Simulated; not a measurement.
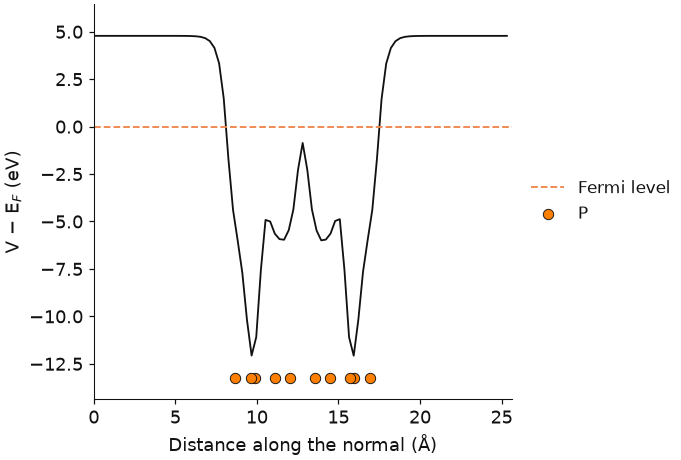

Plane-averaged electrostatic potential energy of an electron across the slab; circles at the bottom mark the heights of the atoms (positions after relaxation).

Structure: a (001) slab cut from P (Cmce), 10 atoms in the cell.

Computed with an electronic-structure code: DFT PBE, scalar-relativistic, plane waves, PAW, no spin polarisation, 11×6×1 k mesh.

> Read off the work function of each face.

The work function is 4.78 eV, the same on both faces. The two vacuum levels agree, so the slab has no net dipole along its normal.

> How thick are slab and vacuum?

The outermost atoms are 8.3 Å apart, which leaves 17.3 Å of vacuum in a cell 25.6 Å high.

Timing: the PBE relaxation behind this (10 atoms in its input) took 25 min on one thread of Intel Xeon at 2.5 GHz (Skylake/Cascade Lake), with a peak memory of 0.81 GiB. The host was shared with other jobs. The program was a development build.
